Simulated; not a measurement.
**CaAlBr4: a trial structure relaxed**

Where does this trial cell of CaAlBr4 go when cell and atoms are let free?

Computed with an electronic-structure code (DFT PBE, scalar-relativistic, plane waves, PAW, unless a step's input says otherwise).

2 further runs of the same task are left out: 1 that didn't finish, 1 set aside as unsound or not needed.

## Step 1: The structure to begin with

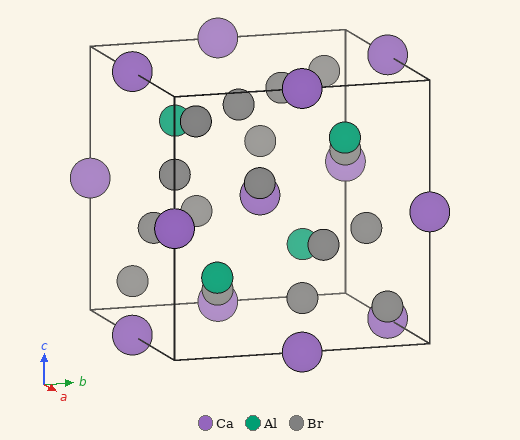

Start, viewed slightly off an axis; calcium purple, aluminium teal, bromine grey. The cell drawn here is the conventional one.

Structure file:

```
Ca Al Br
1.0
     0.00000    4.47188    4.47188
     4.47188    0.00000    4.47188
     4.47188    4.47188    0.00000
Ca Al Br
1 1 4
Direct
  0.50000 0.50000 0.50000
  0.25000 0.25000 0.25000
  0.87514 0.37457 0.87514
  0.87514 0.87514 0.87514
  0.87514 0.87514 0.37457
  0.37457 0.87514 0.87514
```

The cell is invented: species swapped into a database cell of SmDyFe4 (F-43m, No. 216), with Ca on the Sm sites, Al on the Dy sites and Br on the Fe sites. Lengths come from tabulated atomic sizes and are only a guess.

## Step 2: A first look at the guess

The input, input.yaml:

```yaml
crystal:
  lattice:
    - [0.0, 4.47188385, 4.47188385]
    - [4.47188385, 0.0, 4.47188385]
    - [4.47188385, 4.47188385, 0.0]
  atoms:
    - { symbol: Ca, position: [0.5, 0.5, 0.5] }
    - { symbol: Al, position: [0.25, 0.25, 0.25] }
    - { symbol: Br, position: [0.8751439, 0.37456831, 0.8751439] }
    - { symbol: Br, position: [0.8751439, 0.8751439, 0.8751439] }
    - { symbol: Br, position: [0.8751439, 0.8751439, 0.37456831] }
    - { symbol: Br, position: [0.37456831, 0.8751439, 0.8751439] }
basis:
  ecutwfc: 420
kpoints:
  mp_grid: { grid: [4, 4, 4] }
hamiltonian:
  xc: pbe
scf:
  occupations: { method: gaussian, width: 0.1 }
  lower_state_search: "off"
output:
  forces: true
  stress: true
  eigenvalues: true
```

Launch:

```bash
$ dft run input.yaml --threads 1 --pin off --max-ram 2048MiB --backend cpu --events-out ev --progress --plain --runs-dir out
```

What it wrote (excerpt; [...] marks lines left out):

```text
[...]
SCF converged after 9 iterations
Free energy (F): -13487.689662 eV
[...]
E sigma→0 (E₀):  -13487.659893 eV
Entropy (-TS):   -0.059537 eV (-9.923 meV/atom)
Fermi energy:    4.963289 eV
[...]
--- Forces (eV/Å), atoms counted from 1 ---
  atom   1  Ca    -0.00000000     0.00000000     0.00000000
  atom   2  Al     0.00000000    -0.00000000     0.00000000
  atom   3  Br     0.05748825    -0.05748825     0.05748825
  atom   4  Br    -0.05748825    -0.05748825    -0.05748825
  atom   5  Br     0.05748825     0.05748825    -0.05748825
  atom   6  Br    -0.05748825     0.05748825     0.05748825
[...]
--- Stress (GPa, compression-positive) ---
        1.512400       0.000000       0.000000
        0.000000       1.512400      -0.000000
        0.000000      -0.000000       1.512400
  P = ⅓ Tr σ = 1.5124 GPa (15.124 kbar)
--- Band table (eV; the first three rows and the last of 8) ---
  k-point 0: bands = ["-38.6496", "-19.5643", "-19.5643", "-19.5643", "-10.6474", "-9.1338", "-9.1338", "-9.1338", "-0.6876", "0.4690", "0.4690", "0.4690", "0.5529", "1.2813", "1.2813", "4.1949", "4.1949", "4.1949", "5.0255", "5.0255", "5.0255", "5.5573", "5.5573", "5.5573", "6.9168", [...]
[...]
```

It took 3 s on 1 thread of Arm Neoverse V2, shared host; peak memory 0.35 GiB.

The probe gives pressure 1.5 GPa, largest force 0.10 eV/Å, gap on this mesh none (metal). The coarse relaxation is skipped.

[end of part 1 of 3]
